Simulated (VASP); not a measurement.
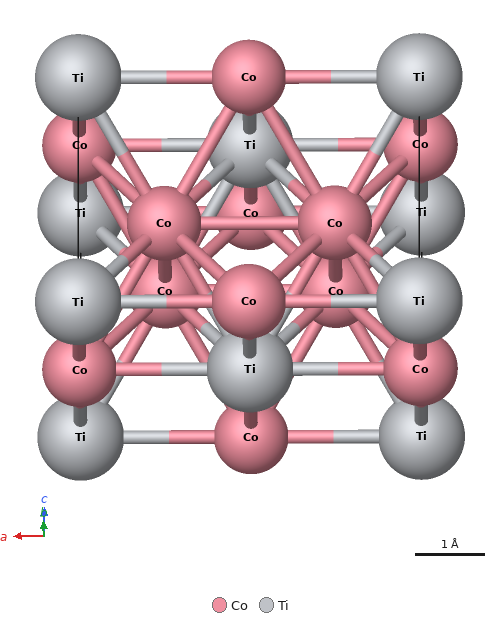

*The input geometry (ball-and-stick view of the cell 2 times as large as that of the calculation, set on its symmetry axes, seen at an oblique angle).*

# Geometry relaxation of TiCo3 (part 1 of 2)

- system: TiCo3 (Cmmm, 4 atoms in the cell)
- method: Kohn-Sham DFT of a periodic cell, PBE, VASP PAW PBE potentials, recommended, spin-polarised (VASP 6.6.1)

The structure derives from an entry of the Crystallography Open Database. It belongs to a series of runs on one base structure; here: strain = 0.02.

### INCAR
```
PREC = Accurate
ENCUT = 520
EDIFF = 1E-6
ISMEAR = -1
SIGMA = 0.05
LREAL = F
LASPH = T
NELM = 100
ALGO = Normal
ISIF = 2
LWAVE = F
LCHARG = F
ISPIN = 2
MAGMOM = 2 2 2 1
LORBIT = 11
LMAXMIX = 4
GGA = PE
IBRION = 2
NSW = 40
EDIFFG = -0.005
```

### KPOINTS
```
Automatic mesh
0
Gamma
  6 6 6
```

### POSCAR
```
TiCo3
1.0
    3.5710000000      0.0357100000      0.0000000000
    0.0357100000      3.5710000000      0.0000000000
    0.0000000000      0.0000000000      3.5710000000
Co Ti
3 1
Direct
    0.5000000000      0.5000000000      0.0000000000
    0.5000000000      0.0000000000      0.5000000000
    0.0000000000      0.5000000000      0.5000000000
    0.0000000000      0.0000000000      0.0000000000
```

Command:
```bash
cat potpaw_PBE.64/Co/POTCAR potpaw_PBE.64/Ti_sv/POTCAR > POTCAR
mpirun -np 1 vasp_std > vasp.out
```

### OSZICAR
```
N       E                     dE             d eps       ncg     rms          rms(c)
DAV:   1     0.318863300632E+03    0.31886E+03   -0.18087E+04  5616   0.196E+03
DAV:   2    -0.895724007061E+01   -0.32782E+03   -0.31773E+03  5619   0.420E+02
DAV:   3    -0.325510843702E+02   -0.23594E+02   -0.22615E+02  7242   0.132E+02
DAV:   4    -0.336227351875E+02   -0.10717E+01   -0.10620E+01  7678   0.244E+01
DAV:   5    -0.336511572129E+02   -0.28422E-01   -0.28414E-01  6994   0.369E+00    0.236E+01
DAV:   6    -0.341351520390E+02   -0.48399E+00   -0.45019E+01  5956   0.872E+01    0.183E+01
DAV:   7    -0.311006929137E+02    0.30345E+01   -0.37178E+01  7368   0.570E+01    0.122E+01
DAV:   8    -0.300401175921E+02    0.10606E+01   -0.46280E+00  8414   0.239E+01    0.320E+00
DAV:   9    -0.300585283408E+02   -0.18411E-01   -0.53837E-01  8496   0.109E+01    0.422E+00
DAV:  10    -0.299786593874E+02    0.79869E-01   -0.31871E-01  8212   0.979E+00    0.200E+00
DAV:  11    -0.299720777115E+02    0.65817E-02   -0.12230E-01  6848   0.364E+00    0.114E+00
DAV:  12    -0.299727409971E+02   -0.66329E-03   -0.17995E-02  7318   0.137E+00    0.793E-01
DAV:  13    -0.299737786643E+02   -0.10377E-02   -0.20488E-03  7419   0.420E-01    0.775E-01
DAV:  14    -0.299683003590E+02    0.54783E-02   -0.66239E-03  7563   0.902E-01    0.567E-01
DAV:  15    -0.299623681354E+02    0.59322E-02   -0.21615E-02  7423   0.157E+00    0.296E-01
DAV:  16    -0.299598022898E+02    0.25658E-02   -0.12114E-02  8043   0.104E+00    0.287E-01
DAV:  17    -0.299587325965E+02    0.10697E-02   -0.21529E-03  8116   0.422E-01    0.303E-01
DAV:  18    -0.299571482622E+02    0.15843E-02   -0.29312E-03  7864   0.539E-01    0.327E-01
DAV:  19    -0.299558704864E+02    0.12778E-02   -0.22242E-03  7900   0.442E-01    0.335E-01
DAV:  20    -0.299576721871E+02   -0.18017E-02   -0.88130E-03  7646   0.920E-01    0.425E-01
DAV:  21    -0.299676573090E+02   -0.99851E-02   -0.18669E-01  7551   0.416E+00    0.104E+00
DAV:  22    -0.299568363550E+02    0.10821E-01   -0.15666E-01  7631   0.422E+00    0.478E-01
DAV:  23    -0.299599726128E+02   -0.31363E-02   -0.90729E-03  7564   0.112E+00    0.388E-01
DAV:  24    -0.299558663733E+02    0.41062E-02   -0.23464E-02  7611   0.158E+00    0.420E-01
DAV:  25    -0.299484515370E+02    0.74148E-02   -0.66956E-02  7730   0.253E+00    0.548E-01
DAV:  26    -0.299491320064E+02   -0.68047E-03   -0.28850E-03  5956   0.467E-01    0.541E-01
DAV:  27    -0.299494635513E+02   -0.33154E-03   -0.21483E-04  7789   0.141E-01    0.531E-01
DAV:  28    -0.299496878147E+02   -0.22426E-03   -0.84654E-05  7826   0.869E-02    0.520E-01
DAV:  29    -0.299490512687E+02    0.63655E-03   -0.10879E-03  7782   0.333E-01    0.528E-01
DAV:  30    -0.299495867262E+02   -0.53546E-03   -0.32604E-04  7550   0.213E-01    0.491E-01
DAV:  31    -0.299484364291E+02    0.11503E-02   -0.84944E-03  7791   0.908E-01    0.524E-01
DAV:  32    -0.299484604263E+02   -0.23997E-04   -0.62001E-04  7543   0.179E-01    0.517E-01
DAV:  33    -0.299486910581E+02   -0.23063E-03   -0.37091E-05  7105   0.598E-02    0.495E-01
DAV:  34    -0.299497343797E+02   -0.10433E-02   -0.41575E-03  7972   0.585E-01    0.404E-01
DAV:  35    -0.299502111814E+02   -0.47680E-03   -0.31731E-04  7315   0.177E-01    0.335E-01
DAV:  36    -0.299507852023E+02   -0.57402E-03   -0.72064E-04  8042   0.261E-01    0.250E-01
DAV:  37    -0.299509426465E+02   -0.15744E-03   -0.20741E-04  7955   0.143E-01    0.202E-01
DAV:  38    -0.299511160178E+02   -0.17337E-03   -0.55119E-04  7776   0.238E-01    0.140E-01
DAV:  39    -0.299511555823E+02   -0.39564E-04   -0.79273E-05  8251   0.736E-02    0.127E-01
DAV:  40    -0.299510628062E+02    0.92776E-04   -0.21667E-04  7302   0.166E-01    0.124E-01
DAV:  41    -0.299511647854E+02   -0.10198E-03   -0.43697E-04  7976   0.209E-01    0.592E-02
DAV:  42    -0.299511865409E+02   -0.21755E-04   -0.97352E-05  7998   0.998E-02    0.409E-02
DAV:  43    -0.299511688443E+02    0.17697E-04   -0.12762E-04  7594   0.117E-01    0.318E-02
DAV:  44    -0.299511527277E+02    0.16117E-04   -0.10891E-04  7972   0.968E-02    0.339E-02
DAV:  45    -0.299511510028E+02    0.17249E-05   -0.17302E-05  8067   0.344E-02    0.293E-02
DAV:  46    -0.299511536364E+02   -0.26336E-05   -0.33444E-05  7058   0.538E-02    0.145E-02
DAV:  47    -0.299511534337E+02    0.20268E-06   -0.58196E-06  5474   0.221E-02
   1 F= -.29951153E+02 E0= -.29927010E+02  d E =-.299512E+02  mag=     0.0070
```

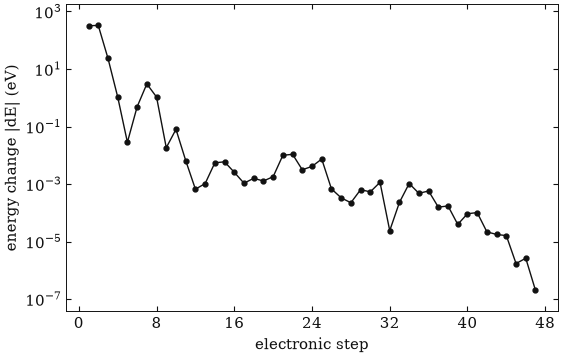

*Convergence of the self-consistent field: energy change |dE| against the electronic step.*

It takes 47 electronic steps. The density is held fixed in the first few steps, and dE rises again when its update begins.

### Parts of OUTCAR
```
PREC = Accurate
   ENCUT = 520
   EDIFF = 1E-6
   ISMEAR = -1
   LREAL = F
   LASPH = T
   NELM = 100
   ISIF = 2
   ISPIN = 2
   LORBIT = 11
   GGA = PE
   IBRION = 2
   NSW = 40
   EDIFFG = -0.005

 ion  position               nearest neighbor table
   1  0.500  0.500  0.000-   4 2.50   4 2.50   2 2.53   3 2.53   2 2.53   2 2.53   2 2.53   3 2.53
                             3 2.53   3 2.53   4 2.55   4 2.55
   2  0.500  0.000  0.500-   3 2.50   3 2.50   1 2.53   4 2.53   1 2.53   1 2.53   1 2.53   4 2.53
                             4 2.53   4 2.53   3 2.55   3 2.55
   3  0.000  0.500  0.500-   2 2.50   2 2.50   1 2.53   4 2.53   1 2.53   4 2.53   4 2.53   1 2.53
                             4 2.53   1 2.53   2 2.55   2 2.55
   4  0.000  0.000  0.000-   1 2.50   1 2.50   2 2.53   3 2.53   2 2.53   3 2.53   3 2.53   3 2.53
                             2 2.53   2 2.53   1 2.55   1 2.55

  LATTYP: Found a base centered orthorhombic cell.
 ALAT       =     4.9996550649
 B/A-ratio  =     1.0202020202
 C/A-ratio  =     0.7142492739

  Lattice vectors:

 A1 = (  -0.0357100000,  -3.5710000000,   0.0000000000)
 A2 = (   3.5710000000,   0.0357100000,   0.0000000000)
 A3 = (   0.0000000000,   0.0000000000,   3.5710000000)

Analysis of symmetry for initial positions (statically):
=====================================================================
 Subroutine PRICEL returns:
 Original cell was already a primitive cell.

 Routine SETGRP: Setting up the symmetry group for a
 base centered orthorhombic supercell.

 Subroutine GETGRP returns: Found  8 space group operations
 (whereof  8 operations were pure point group operations)
 out of a pool of  8 trial point group operations.

The static configuration has the point symmetry D_2h.

Analysis of symmetry for dynamics (positions and initial velocities):
=====================================================================
 Subroutine PRICEL returns:
 Original cell was already a primitive cell.

 Routine SETGRP: Setting up the symmetry group for a
 base centered orthorhombic supercell.

 Subroutine GETGRP returns: Found  8 space group operations
 (whereof  8 operations were pure point group operations)
 out of a pool of  8 trial point group operations.

The dynamic configuration has the point symmetry D_2h.

Analysis of structural, dynamic, and magnetic symmetry:
=====================================================================
 Subroutine PRICEL returns:
 Original cell was already a primitive cell.

 Routine SETGRP: Setting up the symmetry group for a
 base centered orthorhombic supercell.

 Subroutine GETGRP returns: Found  8 space group operations
 (whereof  8 operations were pure point group operations)
 out of a pool of  8 trial point group operations.

The overall configuration has the point symmetry D_2h.

 Subroutine INISYM returns: Found  8 space group operations
 (whereof  8 operations are pure point group operations),
 and found     1 'primitive' translations

----------------------------------------------------------------------------------------

                                     Primitive cell

  volume of cell :      45.5330

  direct lattice vectors                    reciprocal lattice vectors
     3.571000000  0.035710000  0.000000000     0.280061610 -0.002800616  0.000000000
     0.035710000  3.571000000  0.000000000    -0.002800616  0.280061610  0.000000000
     0.000000000  0.000000000  3.571000000     0.000000000  0.000000000  0.280033604

  length of vectors
     3.571178546  3.571178546  3.571000000     0.280075613  0.280075613  0.280033604

  position of ions in fractional coordinates (direct lattice)
     0.500000000  0.500000000  0.000000000
     0.500000000  0.000000000  0.500000000
     0.000000000  0.500000000  0.500000000
     0.000000000  0.000000000  0.000000000

  ion indices of the primitive-cell ions
   primitive index   ion index
                 1           1
                 2           2
                 3           3
                 4           4

----------------------------------------------------------------------------------------

 KPOINTS: Automatic mesh

Automatic generation of k-mesh.
 Grid dimensions read from file:
 generate k-points for:    6    6    6

 Generating k-lattice:

  Cartesian coordinates                     Fractional coordinates (reciprocal lattice)
     0.046676935 -0.000466769  0.000000000     0.166666667  0.000000000  0.000000000
    -0.000466769  0.046676935  0.000000000     0.000000000  0.166666667  0.000000000
     0.000000000  0.000000000  0.046672267     0.000000000  0.000000000  0.166666667

  Length of vectors
     0.046679269  0.046679269  0.046672267

  Shift w.r.t. Gamma in fractional coordinates (k-lattice)
     0.000000000  0.000000000  0.000000000

 Subroutine IBZKPT returns following result:
 ===========================================

 Found     52 irreducible k-points:

 Following reciprocal coordinates:
            Coordinates               Weight
  0.000000  0.000000  0.000000      1.000000
  0.166667 -0.000000  0.000000      4.000000
  0.333333  0.000000  0.000000      4.000000
  0.500000  0.000000  0.000000      2.000000
  0.166667  0.166667  0.000000      2.000000
  0.333333  0.166667  0.000000      4.000000
  0.500000  0.166667  0.000000      4.000000
 -0.333333  0.166667  0.000000      4.000000
 -0.166667  0.166667  0.000000      2.000000
  0.333333  0.333333  0.000000      2.000000
  0.500000  0.333333  0.000000      4.000000
 -0.333333  0.333333  0.000000      2.000000
  0.500000  0.500000  0.000000      1.000000
  0.000000  0.000000  0.166667      2.000000
  0.166667 -0.000000  0.166667      8.000000
  0.333333  0.000000  0.166667      8.000000
  0.500000  0.000000  0.166667      4.000000
  0.166667  0.166667  0.166667      4.000000
  0.333333  0.166667  0.166667      8.000000
  0.500000  0.166667  0.166667      8.000000
 -0.333333  0.166667  0.166667      8.000000
 -0.166667  0.166667  0.166667      4.000000
  0.333333  0.333333  0.166667      4.000000
  0.500000  0.333333  0.166667      8.000000
 [... further k-points ...]
   k-points           NKPTS =     52   k-points in BZ     NKDIM =     52   number of bands    NBANDS=     27
   number of dos      NEDOS =    301   number of ions     NIONS =      4
   total plane-waves  NPLWV =  21952
   dimension x,y,z NGX =    28 NGY =   28 NGZ =   28
   dimension x,y,z NGXF=    56 NGYF=   56 NGZF=   56
   ions per type =               3   1
   NGX,Y,Z   is equivalent  to a cutoff of  13.03, 13.03, 13.04 a.u.
   NGXF,Y,Z  is equivalent  to a cutoff of  26.07, 26.07, 26.07 a.u.
 SYSTEM =  unknown system
   PREC   = accura    normal or accurate (medium, high low for compatibility)
   ISTART =      0    job   : 0-new  1-cont  2-samecut
   ICHARG =      2    charge: 1-file 2-atom 10-const
   ISPIN  =      2    spin polarized calculation?
   LNONCOLLINEAR =      F non collinear calculations
   LSORBIT =      F    spin-orbit coupling
   LASPH  =      T    aspherical Exc in radial PAW
   ENCUT  =  520.0 eV  38.22 Ry    6.18 a.u.   6.64  6.64  6.64*2*pi/ulx,y,z
   NELM   =    100;   NELMIN=  2; NELMDL= -5     # of ELM steps
   EDIFF  = 0.1E-05   stopping-criterion for ELM
   LREAL  =      F    real-space projection
   EDIFFG = -.5E-02   stopping-criterion for IOM
   NSW    =     40    number of steps for IOM
   IBRION =      2    ionic relax: 0-MD 1-quasi-New 2-CG
   NFREE  =      1    steps in history (QN), initial steepest desc. (CG)
   ISIF   =      2    stress and relaxation
   ISYM   =      2    0-nonsym 1-usesym 2-fastsym
   POTIM  = 0.5000    time-step for ionic-motion
   TEBEG  =    0.0;   TEEND  =   0.0 temperature during run
   PSTRESS=    0.0 pullay stress
   NELECT =      39.0000    total number of electrons
   NUPDOWN=      -1.0000    fix difference up-down
   EMIN   =  10.00;   EMAX   =-10.00  energy-range for DOS
   EFERMI =   0.00;   METHOD = LEGACY
   ISMEAR =    -1;   SIGMA  =   0.05  broadening in eV -4-tet -1-fermi 0-gaus
   EFERMI_NEDOS =   21; number of points for ismear=-14 and -15
   IALGO  =     38    algorithm
   IMIX   =      4    mixing-type and parameters
     AMIX     =   0.40;   BMIX     =  1.00
     AMIX_MAG =   1.60;   BMIX_MAG =  1.00
  volume/ion in A,a.u.               =      11.38        76.82
  Fermi-wavevector in a.u.,A,eV,Ry     =   1.554728  2.938009 32.887705  2.417178
  Thomas-Fermi vector in A             =   2.658772
   LORBIT       =     11    0 simple, 1 ext, 2 COOP (PROOUT), +10 PAW based schemes
   GGA     = PE    functional components
   LHFCALC =     F    Hartree Fock is set to
   AEXX    =    0.0000 exact exchange contribution
   IVDW    =     0    specifies the selected vdW correction
   LEPSILON=     F    determine dielectric tensor
   LRPA    =     F    only Hartree local field effects (RPA)
 conjugate gradient relaxation of ions
 spin polarized calculation
  energy-cutoff  :      520.00
  volume of cell :       45.53
 maximum number of plane-waves:      1249
 NGX is ok and might be reduce to    28
   NGX = 13   NGY = 13   NGZ = 13

 number of electron      39.0000034 magnetization       0.0153725

 Free energy of the ion-electron system (eV)
  ---------------------------------------------------
  ext. energy  EPLUGINS =         0.00000000
  ---------------------------------------------------
  free energy    TOTEN  =       -29.95115343 eV

  energy without entropy =      -29.90286675  energy(sigma->0) =      -29.92701009

 E-fermi :  10.2874     XC(G=0): -13.2911     alpha+bet :-18.8423

 val. band max:       10.2810108487   @ k =   0.5000   0.3333   0.5000
 cond. band min:      10.2912199731   @ k =   0.5000   0.1667   0.5000
 fundamental gap:      0.0102091244
 Fermi energy:        10.2874232171

 spin component 1
```
